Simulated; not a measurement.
# LuH₂: phonon widths from electron–phonon coupling

LuH₂ in the cubic space group Fm3̄m, with a = 4.958 Å. Computed with PBEsol: phonons by linear response on 3 × 3 × 3 wavevectors and couplings interpolated to a 16 × 16 × 16 mesh, at the computed lattice constants. The area of each dot shows the half width of that phonon.

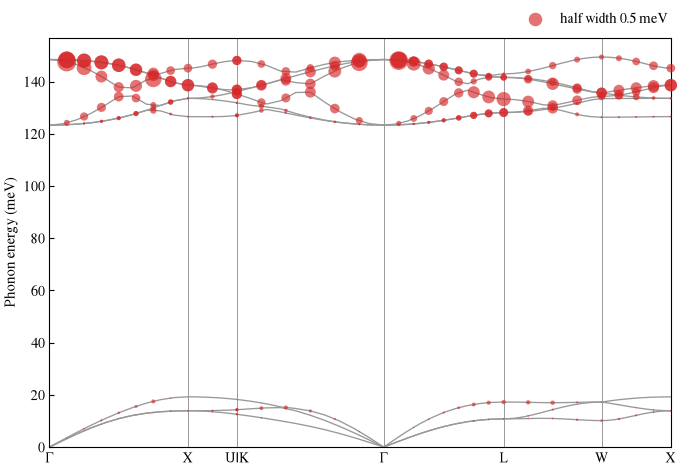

Phonons decay into electron–hole pairs, which gives them a width. The largest half width on these lines is 1.0 meV, for a phonon of 147.5 meV between Γ and X, about 12 % of the way from Γ. Dots stand at the 32 wavevectors for which widths are at hand; bare stretches of the lines say nothing on damping. Summed over the whole zone the coupling constant is λ = 0.27. Halving the mesh of the coupling within this run changes λ by 2 %, so it is settled no better than that.

Measured cost: 2.6 min on 4 threads of Arm Neoverse V1, shared host (DFPT phonons and electron-phonon coupling, PBEsol, LuH2, 3 atoms, k-mesh 9×9×9, cutoff 420 eV, q-mesh 3×3×3, dense mesh 16×16×16).
